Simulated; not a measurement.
**The interstitial Cu_i (void) in LiF (Fm-3m) at charge 0**

One charge state (0) of a interstitial in LiF (Fm-3m), run in a cell of 54 host atoms with 1 Cu put in.

Calculated with an electronic-structure code; plane-wave PAW DFT, PBEsol; relaxation and single points of a defect supercell.

### 1. The starting structure

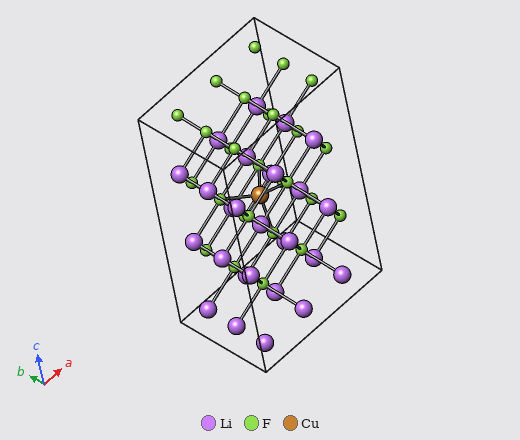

The cell as given, slightly off an axis (lithium purple, fluorine green, copper orange). Bonds to atoms that aren't drawn are left out.

The cell holds 55 atoms: 27 Li, 27 F and 1 Cu. Its edges and angles: a = 8.499 Å, b = 8.499 Å, c = 8.499 Å, α = 60.0°, β = 60.0°, γ = 60.0°. It derives from LiF (space group Fm-3m). Nearest the centre at fractional (0.083, 0.750, 0.750): Cu55 at 0.00 Å, Li17 at 1.73 Å, F54 at 1.73 Å, F16 at 1.73 Å, F12 at 1.73 Å, Li5 at 1.73 Å, Li13 at 1.73 Å, Li35 at 1.73 Å.

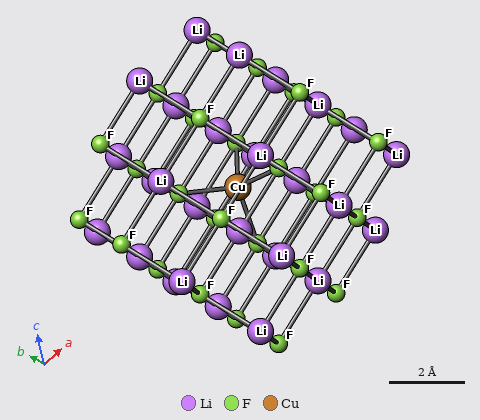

The atoms within 5 Å of the centre.

Structure file:

```xyz
55
Lattice="0.0000 6.0099 6.0099 6.0099 0.0000 6.0099 6.0099 6.0099 0.0000" Properties=species:S:1:pos:R:3 pbc="T T T"
Li    0.0000    0.0000    0.0000
F     2.0033    2.0033    2.0033
Li    2.0033    2.0033    0.0000
F     4.0066    4.0066    2.0033
Li    4.0066    4.0066    0.0000
F     6.0099    6.0099    2.0033
Li    2.0033    0.0000    2.0033
F     4.0066    2.0033    4.0066
Li    4.0066    2.0033    2.0033
F     6.0099    4.0066    4.0066
Li    6.0099    4.0066    2.0033
F     8.0132    6.0099    4.0066
Li    4.0066    0.0000    4.0066
F     6.0099    2.0033    6.0099
Li    6.0099    2.0033    4.0066
F     8.0132    4.0066    6.0099
Li    8.0132    4.0066    4.0066
F    10.0165    6.0099    6.0099
Li    0.0000    2.0033    2.0033
F     2.0033    4.0066    4.0066
Li    2.0033    4.0066    2.0033
F     4.0066    6.0099    4.0066
Li    4.0066    6.0099    2.0033
F     6.0099    8.0132    4.0066
Li    2.0033    2.0033    4.0066
F     4.0066    4.0066    6.0099
Li    4.0066    4.0066    4.0066
F     6.0099    6.0099    6.0099
Li    6.0099    6.0099    4.0066
F     8.0132    8.0132    6.0099
Li    4.0066    2.0033    6.0099
F     6.0099    4.0066    8.0132
Li    6.0099    4.0066    6.0099
F     8.0132    6.0099    8.0132
Li    8.0132    6.0099    6.0099
F    10.0165    8.0132    8.0132
Li    0.0000    4.0066    4.0066
F     2.0033    6.0099    6.0099
Li    2.0033    6.0099    4.0066
F     4.0066    8.0132    6.0099
Li    4.0066    8.0132    4.0066
F     6.0099   10.0165    6.0099
Li    2.0033    4.0066    6.0099
F     4.0066    6.0099    8.0132
Li    4.0066    6.0099    6.0099
F     6.0099    8.0132    8.0132
Li    6.0099    8.0132    6.0099
F     8.0132   10.0165    8.0132
Li    4.0066    4.0066    8.0132
F     6.0099    6.0099   10.0165
Li    6.0099    6.0099    8.0132
F     8.0132    8.0132   10.0165
Li    8.0132    8.0132    8.0132
F    10.0165   10.0165   10.0165
Cu    9.0148    5.0082    5.0082
```

Screening for the image-charge correction: ε∞ = 2.09, ε0 = 9.46, from a response run on this crystal (DFPT, PBEsol) at that run's own cell.

The cell's shortest repeat is 8.5 Å.

The run is spin-polarised, with the moment locked to 1 μB.

### 2. Relaxation, PBEsol

Each atom starts 0.05 Å or so off its site in a random direction: a symmetric start keeps its symmetry, and would miss off-centre moves and Jahn–Teller distortions. Forces are taken at one point at (¼, ¼, ¼). The electron count is odd, so at least one spin is unpaired; this run locks the moment at 1 μB.

q0_M1.relax/input.yaml reads:

```yaml
crystal:
  lattice:
    - [0.0, 2.00329385, 2.00329385]
    - [2.00329385, 0.0, 2.00329385]
    - [2.00329385, 2.00329385, 0.0]
  atoms:
    - { symbol: Li, position: [0.0, 0.0, 0.0] }
    - { symbol: F, position: [0.5, 0.5, 0.5] }
  supercell: [3, 3, 3]
  defects: [{ interstitial: { symbol: Cu, position: [0.083333, 0.75, 0.75] } }]
basis:
  ecutwfc: 420
  xc_grid: 2
hamiltonian:
  xc: pbesol
  pseudopotentials: { kind: paw, paw: { folder: soft_1 }, xc_functional: pbe }
kpoints:
  mp_grid: { grid: [1, 1, 1], shift: [0.25, 0.25, 0.25] }
magnetization:
  spin_polarized: true
  initial_magnetization: 1
  spin_locking: { lock_magnetization: hard }
scf:
  occupations: { method: fixed }
  max_iter: 80
output:
  forces: true
  charged_corrections: { epsilon: 2.09, static_epsilon: 9.46 }
relax:
  f_tol: 0.02
  max_steps: 80
  random_displacement: { amplitude: 0.05, seed: 5963 }
checkpoint:
  write: "../q0_M1.relax.run"
  compress: false
  write_wavefunctions: true
  write_every: 100000
```

Run with:

```console
$ dft run input.yaml --threads 4 --pin off --max-ram 7536MiB --backend cpu --events-out ev --progress --plain --runs-dir out
```

Numbers of over 12 decimals in the logs are rounded to 6 here.

The program printed:

```text
[... repeated set-up lines and file paths are left out, and long positions are rounded to six places ...]
Engine: dft, aarch64-unknown-linux-gnu
Pseudopotentials: kind: paw
Pseudopotential: Li, paw, valence charge 3, recommended cutoff 420 eV (normal), soft_1/Li.paw
Pseudopotential: F, paw, valence charge 7, recommended cutoff 420 eV (normal), soft_1/F.paw
Pseudopotential: Cu, paw, valence charge 19, recommended cutoff 420 eV (normal), soft_1/Cu.paw
Functional definition: PBEsol
  exchange = pbesol_x
  correlation = pbesol_c
Crystal: 55 atoms, lattice volume = 434.138 Å³
Basis set: ecut = 420 eV, 8441 PW (Γ), exchange–correlation on 120×120×120 points (8 copies of the dense FFT grid, shifted against one another)
Bands: 200, of which v1, the nominal top of the filled ones, is band 145 counted from 1 (144 counted from 0)
Symmetry: 1 space group operations
k-points: 1
Non-local potential: Li, projectors of the file, l = 0: 3, l = 1: 2, l = 2: 1
Non-local potential: F, projectors of the file, l = 0: 2, l = 1: 2, l = 2: 1
Non-local potential: Cu, projectors of the file, l = 0: 3, l = 1: 2, l = 2: 3, l = 3: 1
PAW form: soft (Blöchl's): semilocal exchange-correlation on the pseudo side does not see the compensation charge
PAW frozen core: F, regenerated for the run's functional, and the local potential with it (the file was generated under x = pbe(κ = 0.804, μ = 0.219515), c = pbe(β = 0.066725))
PAW frozen core: Cu, regenerated for the run's functional, and the local potential with it (the file was generated under x = pbe(κ = 0.804, μ = 0.219515), c = pbe(β = 0.066725))
PAW one-centre angular grid: Li, 110 points (default); XC on 64 Gauss nodes
PAW one-centre angular grid: F, 110 points (default); XC on 64 Gauss nodes
PAW one-centre angular grid: Cu, 590 points (default); XC on 64 Gauss nodes
Initial density: superposition of atomic densities (chi_scale 0.1, normalization cell, long waves 2 % of neutral atoms (reshape's long-wave potential 1.02 eV rms, cloud 1.89 Å wide))
Starting moments: Σ|m| = 1 μB on 55 of 55 sites
Initial wavefunctions: pseudopotential atomic-orbital guess
Functional: x = pbesol(κ = 0.804, μ = 0.123457), c = pbesol(β = 0.046)
SCF iter   1: F=—  HF=-33786.305187 eV  |F-HF|=—  |Δ(HF+E_count)|=         —  Δρ=8.77e-2 (↑8.77e-2 ↓8.50e-2)  dr2=1.14e2  dr2_m=2.78e-1  M=1.000 μB ∫|m|=1.031 μB  β_m=0.30  ethr=3.10e-3  ⟨swp⟩=5.0  Hψ=1478  notcnv=0  defer=104
preconditioner: auto → Resta (q_TF=auto, 2.549 Å⁻¹)  ε∞=2.9  [insulator: Δε(μ)=1.251 eV  Ē_g=19.026 eV  n_scr=112 (ndim 8)  ℏωp=26.4 eV  f_vac=0.000  ε∞_Penn≈2.9]
spin=Collinear: Resta preconditioning applied to the charge; magnetization (m = ρ↑ − ρ↓) channel mixes plain (no charge-response kernel on spin).
SCF iter   2: F=—  HF=-33758.572332 eV  |F-HF|=—  |Δ(HF+E_count)|=    2.77e1  Δρ=4.26e-2 (↑4.26e-2 ↓4.04e-2)  dr2=3.42e1  dr2_m=9.72e-2  M=1.000 μB ∫|m|=1.024 μB  β_m=0.44  ethr=3.10e-3  ⟨swp⟩=3.0  Hψ=894  notcnv=0  defer=104
SCF iter   3: F=—  HF=-33748.976408 eV  |F-HF|=—  |Δ(HF+E_count)|=    9.60e0  Δρ=1.18e-2 (↑1.13e-2 ↓1.18e-2)  dr2=2.84e0  dr2_m=1.39e-2  M=1.000 μB ∫|m|=1.019 μB  β_m=0.48  ethr=3.10e-3  ⟨swp⟩=3.0  Hψ=694  notcnv=0  defer=105
SCF iter   4: F=—  HF=-33749.015303 eV  |F-HF|=—  |Δ(HF+E_count)|=   3.89e-2  Δρ=7.83e-3 (↑7.83e-3 ↓6.52e-3)  dr2=4.52e-1  dr2_m=2.09e-2  M=1.000 μB ∫|m|=1.034 μB  β_m=0.74  ethr=9.82e-4  ⟨swp⟩=2.0  Hψ=713  notcnv=0  defer=103
SCF iter   5: F=—  HF=-33749.697191 eV  |F-HF|=—  |Δ(HF+E_count)|=   6.82e-1  Δρ=1.12e-2 (↑1.12e-2 ↓1.01e-2)  dr2=9.36e-1  dr2_m=3.37e-3  M=1.000 μB ∫|m|=1.046 μB  β_m=0.60  ethr=1.56e-4  ⟨swp⟩=2.0  Hψ=710  notcnv=0  defer=106
SCF iter   6: F=—  HF=-33749.531074 eV  |F-HF|=—  |Δ(HF+E_count)|=   1.66e-1  Δρ=1.67e-3 (↑1.51e-3 ↓1.67e-3)  dr2=4.04e-2  dr2_m=7.43e-4  M=1.000 μB ∫|m|=1.045 μB  β_m=0.63  ethr=1.56e-4  ⟨swp⟩=2.0  Hψ=709  notcnv=0  defer=107
SCF iter   7: F=—  HF=-33749.518202 eV  |F-HF|=—  |Δ(HF+E_count)|=   1.29e-2  Δρ=5.62e-4 (↑5.62e-4 ↓3.39e-4)  dr2=3.68e-3  dr2_m=2.51e-4  M=1.000 μB ∫|m|=1.047 μB  β_m=0.82  ethr=1.40e-5  ⟨swp⟩=2.5  Hψ=598  notcnv=0  defer=107
SCF iter   8: F=—  HF=-33749.520385 eV  |F-HF|=—  |Δ(HF+E_count)|=   2.18e-3  Δρ=2.19e-4 (↑2.19e-4 ↓1.66e-4)  dr2=3.18e-4  dr2_m=1.19e-5  M=1.000 μB ∫|m|=1.046 μB  β_m=0.85  ethr=1.27e-6  ⟨swp⟩=3.0  Hψ=602  notcnv=0  defer=107
SCF iter   9: F=—  HF=-33749.520472 eV  |F-HF|=—  |Δ(HF+E_count)|=   8.70e-5  Δρ=9.59e-5 (↑8.46e-5 ↓9.59e-5)  dr2=8.17e-5  dr2_m=1.95e-6  M=1.000 μB ∫|m|=1.046 μB  β_m=0.80  ethr=1.10e-7  ⟨swp⟩=2.0  Hψ=642  notcnv=0  defer=107
SCF iter  10: F=—  HF=-33749.520458 eV  |F-HF|=—  |Δ(HF+E_count)|=   1.32e-5  Δρ=4.51e-5 (↑4.51e-5 ↓2.45e-5)  dr2=1.30e-5  dr2_m=6.13e-7  M=1.000 μB ∫|m|=1.046 μB  β_m=0.88  ethr=2.83e-8  ⟨swp⟩=2.5  Hψ=600  notcnv=0  defer=107
SCF iter  11: F=-33749.520456 eV  HF=-33749.520456 eV  |F-HF|=4.81e-7  |Δ(HF+E_count)|=   2.49e-6  Δρ=1.19e-5 (↑8.65e-6 ↓1.19e-5)  dr2=9.95e-7  dr2_m=1.93e-8  M=1.000 μB ∫|m|=1.046 μB  ethr=3.46e-9  ⟨swp⟩=4.0  Hψ=996  notcnv=0
SCF 1 converged in 11 iterations: F = -33749.520456 eV  dr2 = 9.95e-7
  greatest PAW one-centre occupation: 1.001 electrons in one spin orbital (limit 2), on the Cu atom at site 54 (counted from 0), in its partial waves of l = 1
relax step   1: F+E_penalty+E_count = -33749.52045552 eV  Δ(F+E_penalty+E_count) = +0.000e0 eV  max|allowed force component| = 4.692e0 eV/Å  Δτ_max = 0.0000 Å  (11 SCF iters, dr2 threshold 1.00e-5 eV, accepted)
[... the SCF cycles and remarks between the steps are left out from here to the last step ...]
relax step   2: F+E_penalty+E_count = -33752.77688649 eV  Δ(F+E_penalty+E_count) = -3.256e0 eV  max|allowed force component| = 2.962e0 eV/Å  Δτ_max = 0.0902 Å  (6 SCF iters, dr2 threshold 1.00e-4 eV, accepted)
relax step   3: F+E_penalty+E_count = -33756.74133874 eV  Δ(F+E_penalty+E_count) = -3.964e0 eV  max|allowed force component| = 1.169e0 eV/Å  Δτ_max = 0.2000 Å  (7 SCF iters, dr2 threshold 1.00e-4 eV, accepted)
relax step   4: F+E_penalty+E_count = -33757.70518260 eV  Δ(F+E_penalty+E_count) = -9.638e-1 eV  max|allowed force component| = 1.754e-1 eV/Å  Δτ_max = 0.2000 Å  (8 SCF iters, dr2 threshold 1.00e-4 eV, accepted)
relax step   5: F+E_penalty+E_count = -33757.71834490 eV  Δ(F+E_penalty+E_count) = -1.316e-2 eV  max|allowed force component| = 3.007e-2 eV/Å  Δτ_max = 0.0420 Å  (8 SCF iters, dr2 threshold 1.92e-6 eV, accepted)
relax step   6: F+E_penalty+E_count = -33757.71854433 eV  Δ(F+E_penalty+E_count) = -1.994e-4 eV  max|allowed force component| = 2.412e-2 eV/Å  Δτ_max = 0.0171 Å  (8 SCF iters, accepted)
SCF iter   1: F=—  HF=-33757.719018 eV  |F-HF|=—  |Δ(HF+E_count)|=         —  Δρ=5.14e-4 (↑5.01e-4 ↓5.14e-4)  dr2=1.94e-3  dr2_m=3.35e-5  M=1.000 μB ∫|m|=1.054 μB  β_m=0.30  ethr=2.71e-5  ⟨swp⟩=4.5  Hψ=632  notcnv=0  defer=106
SCF iter   2: F=—  HF=-33757.718657 eV  |F-HF|=—  |Δ(HF+E_count)|=   3.61e-4  Δρ=3.57e-4 (↑3.40e-4 ↓3.57e-4)  dr2=8.29e-4  dr2_m=1.58e-5  M=1.000 μB ∫|m|=1.054 μB  β_m=0.59  ethr=6.71e-7  ⟨swp⟩=2.0  Hψ=700  notcnv=0  defer=105
SCF iter   3: F=—  HF=-33757.718456 eV  |F-HF|=—  |Δ(HF+E_count)|=   2.01e-4  Δρ=4.62e-5 (↑4.51e-5 ↓4.62e-5)  dr2=1.86e-5  dr2_m=1.23e-6  M=1.000 μB ∫|m|=1.054 μB  β_m=0.69  ethr=2.87e-7  ⟨swp⟩=2.0  Hψ=593  notcnv=0  defer=102
SCF iter   4: F=—  HF=-33757.719051 eV  |F-HF|=—  |Δ(HF+E_count)|=   5.95e-4  Δρ=5.10e-5 (↑5.10e-5 ↓4.44e-5)  dr2=2.20e-5  dr2_m=2.17e-7  M=1.000 μB ∫|m|=1.054 μB  β_m=0.69  ethr=6.42e-9  ⟨swp⟩=2.0  Hψ=591  notcnv=0  defer=98
SCF iter   5: F=—  HF=-33757.719047 eV  |F-HF|=—  |Δ(HF+E_count)|=   3.89e-6  Δρ=1.40e-5 (↑1.40e-5 ↓1.29e-5)  dr2=1.82e-6  dr2_m=1.10e-8  M=1.000 μB ∫|m|=1.054 μB  β_m=0.58  ethr=6.42e-9  ⟨swp⟩=2.0  Hψ=591  notcnv=0  defer=98
iter 6 did not close the SCF: its close was put off for a magnetic moment that had not settled (scf_convergence_deferred on its scf_iter line)
SCF iter   6: F=-33757.719046 eV  HF=-33757.719046 eV  |F-HF|=8.48e-9  |Δ(HF+E_count)|=   3.94e-7  Δρ=2.62e-6 (↑2.16e-6 ↓2.62e-6)  dr2=8.20e-8  dr2_m=1.99e-9  M=1.000 μB ∫|m|=1.054 μB  β_m=0.72  ethr=3.46e-11  ⟨swp⟩=2.0  Hψ=1288  notcnv=0
SCF iter   7: F=-33757.719046 eV  HF=-33757.719046 eV  |F-HF|=1.67e-10  |Δ(HF+E_count)|=   1.74e-8  Δρ=7.77e-7 (↑7.68e-7 ↓7.77e-7)  dr2=9.59e-9  dr2_m=1.09e-10  M=1.000 μB ∫|m|=1.054 μB  ethr=2.84e-11  ⟨swp⟩=1.5  Hψ=972  notcnv=0
SCF 7 converged in 7 iterations: F = -33757.719046 eV  dr2 = 9.59e-9
relax step   7: F+E_penalty+E_count = -33757.71904630 eV  Δ(F+E_penalty+E_count) = -5.020e-4 eV  max|allowed force component| = 6.413e-3 eV/Å  Δτ_max = 0.0079 Å  (7 SCF iters, accepted)
NSCF: frozen V_eff on 1 k-points
the band table was solved once a step of the walk had ended and its energy, with any forces and stress, was formed, with the checks that follow a solve (1888 applications of the Hamiltonian). They found nothing against the state; [...]
SCF converged after 7 iterations
Stability checked in part: among states of this total moment the steps that led to this state did not find it unstable. No probe was made; neither looks for a lower state of another moment (fixed_total_moment; see scf.lower_state_search)
Magnetization: 1.0000 μB (145.0000 up, 144.0000 down)
Absolute magnetization: 1.1046 μB (∫|ρ↑−ρ↓|, with the PAW one-centre terms)
Spin contamination: 0.0033 ħ² per cell (⟨S²⟩ above its minimum at these occupations)
Per-site moments (μB) at R_I (Å): [(0.000796942, 0.759051), (0.000194529, 0.802628), (0.000906889, 0.760404), [... 52 left out ...]
Free energy (F): -33757.719046 eV
Harris-Foulkes:  -33757.719046 eV  (|F-HF|=1.67e-10)
Internal energy: -33757.719046 eV  (E = F + TS)
E sigma→0 (E₀):  -33757.719046 eV
Fermi energy:    8.049539 (↑ 8.049539, ↓ 5.496905) eV
--- Per-component energies (eV) ---
  E_band       = -3541.532364
  E_kinetic    = 6109.520967
  E_local      = -23707.949527  (includes V_loc(G=0)·N_el)
  E_nonlocal   = 2755.797333
  E_hartree    = 8787.008063
  E_xc         = -2389.493951
  E_vxc        = -3087.588975  (∫ρ·V_xc dr)
  E_paw        = -7761.568069  (= ΣΔE_a)
  E_vpaw       = -3185.355610  (= ΣTr[D̂ρ^β])
  E_aug_tail   = 0.027346  (compensation charges beyond the density's cutoff)
  E_ewald      = -17552.413362
  E_core_change = 1.352155  (= ΣΔE_core)
  E_smearing   = -0.000000  (= −TS)
  E_closure    = 0.000000  (closes the sum)
  Σ components = -33757.719046   (vs F -33757.719046, Δ=0.00e0)
--- Forces (eV/Å), atoms counted from 1 ---
  atom   1  Li     0.00315188    -0.00101744    -0.00120195
  atom   2  F     -0.00020016     0.00039510     0.00022377
  [... 2 atoms left out ...]
  atom   5  Li    -0.00179937    -0.00142972    -0.00055587
  [... 6 atoms left out ...]
  atom  12  F     -0.00312655    -0.00607889     0.00051174
  atom  13  Li    -0.00187869    -0.00136302    -0.00127079
  [... 2 atoms left out ...]
  atom  16  F     -0.00187653     0.00042784    -0.00561784
  atom  17  Li    -0.00204854    -0.00136405    -0.00075071
  atom  18  F     -0.00086062     0.00317327     0.00392976
  [... 16 atoms left out ...]
  atom  35  Li    -0.00322593    -0.00133940    -0.00092623
  [... 12 atoms left out ...]
  atom  48  F     -0.00003131    -0.00234953    -0.00035808
  [... 5 atoms left out ...]
  atom  54  F     -0.00576692    -0.00333509    -0.00198437
  atom  55  Cu     0.00088437     0.00116102     0.00087300
  max |Σ_I F_I| component: 8.15e-5 eV/Å
--- Band table (eV) ---
  k-point 0 ↑: bands = ["-104.1733", "-61.7639", "-61.7637", "-61.7554", [... 192 left out ...] "19.2068", "19.2073", "19.3906", "19.5992"]
  k-point 0 ↓: bands = ["-104.2216", "-61.7979", "-61.7978", "-61.7944", [... 192 left out ...] "19.2970", "19.2974", "19.4579", "19.6578"]
--- Relaxed structure (7 steps of the walk, 7 accepted, 0 SCFs on fresh bases) ---
  F+E_penalty+E_count = -33757.71904630 eV   max|allowed force component| = 6.413e-3 eV/Å
  atoms:
    - { symbol: Li, position: [0.001666, 0.001640, 0.001064] }
    - { symbol: F, position: [0.165371, 0.167983, 0.167396] }
    [... 2 atoms left out ...]
    - { symbol: Li, position: [-0.021320, 0.065142, 0.643708] }
    [... 6 atoms left out ...]
    - { symbol: F, position: [0.183303, 0.449897, 0.848401] }
    - { symbol: Li, position: [-0.021292, 0.644281, 0.064556] }
    [... 2 atoms left out ...]
    - { symbol: F, position: [0.183333, 0.848958, 0.449293] }
    - { symbol: Li, position: [-0.020134, 0.645430, 0.644876] }
    - { symbol: F, position: [0.184515, 0.850147, 0.849606] }
    [... 16 atoms left out ...]
    - { symbol: Li, position: [0.399422, 0.644351, 0.643772] }
    [... 12 atoms left out ...]
    - { symbol: F, position: [0.830407, 0.495965, 0.832660] }
    [... 5 atoms left out ...]
    - { symbol: F, position: [0.784261, 0.848963, 0.848400] }
    - { symbol: Cu, position: [0.084877, 0.750592, 0.749980] }
```

Wall time 50 s (4 threads of Arm Neoverse V2, shared host); peak memory 1.3 GiB; 3.2 min of CPU time.

The steps of the relaxation:

| step | energy less that of the first step (eV) | largest force component (eV/Å) |
| --- | --- | --- |
| 1 | 0.0000 | 4.6923 |
| 2 | -3.2564 | 2.9615 |
| 3 | -7.2209 | 1.1688 |
| 4 | -8.1847 | 0.1754 |
| 5 | -8.1979 | 0.0301 |
| 6 | -8.1981 | 0.0241 |
| 7 | -8.1986 | 0.0064 |

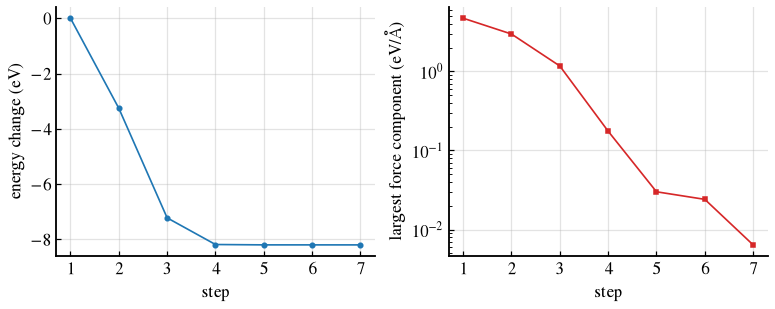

Energy and largest force along the relaxation.

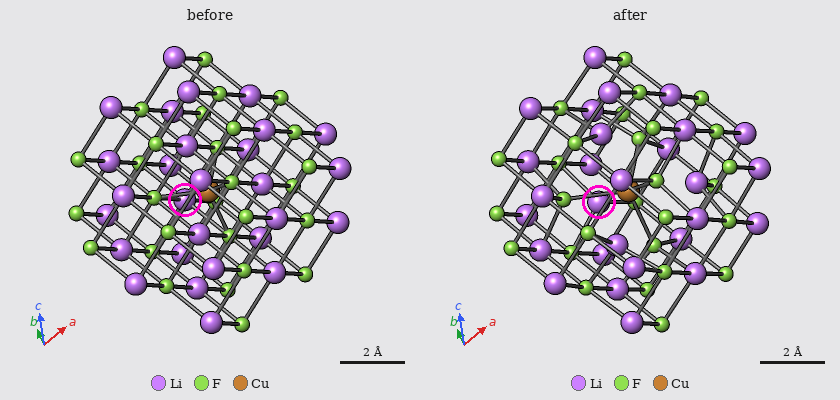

Before and after: the atoms that start within 5 Å of the centre. Li5, which moves most, is ringed if it is among them.

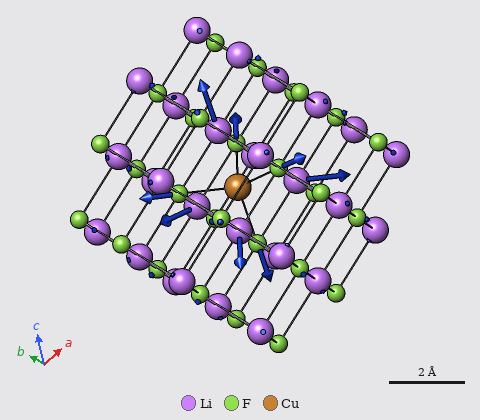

Displacements in the relaxation from the typed sites near the centre, exaggerated, the mean shift taken out; the longest in the cell stands for 0.46 Å.

The atoms that moved most (Å, from the sites as typed, ahead of the random displacement, the mean shift of all atoms taken out):

| atom | dx | dy | dz | length |
| --- | --- | --- | --- | --- |
| Li5 | 0.262 | -0.264 | 0.262 | 0.455 |
| Li13 | 0.262 | 0.262 | -0.264 | 0.455 |
| Li35 | -0.263 | 0.262 | 0.262 | 0.454 |
| Li17 | -0.250 | -0.250 | -0.250 | 0.433 |
| F18 | 0.208 | 0.207 | 0.207 | 0.359 |
| F54 | 0.193 | -0.202 | -0.202 | 0.345 |
| F16 | -0.202 | -0.202 | 0.193 | 0.345 |
| F12 | -0.202 | 0.193 | -0.202 | 0.345 |

The largest force component ends at 0.0064 eV/Å, within the tolerance of 0.02 eV/Å. The energy fell by 8.20 eV, counted from the randomly displaced start.

Neighbours of Cu55 at the end:

| atom | distance (Å) |
| --- | --- |
| F18 | 2.074 |
| F54 | 2.086 |
| F16 | 2.087 |
| F12 | 2.087 |
| Li35 | 2.183 |
| Li5 | 2.183 |
| Li13 | 2.183 |
| Li17 | 2.188 |

(Part 1 of 2 ends here.)

[Logs are printed without paths, hosts, clocks, repeated set-up lines and the standing remarks that a program may print on its own settings, such as how far it seeks lower states.]

[Hosts, paths, dates, database ids (printed as entryN), source tags and the programs' standing remarks are cut or masked in the printed files.]

[A defect's name tells the site on which it was built; relaxed atoms can leave that site.]

[For some hosts the program warned that the k-mesh of the response run may be too coarse for force constants and the static dielectric constant; such warnings are not shown here.]
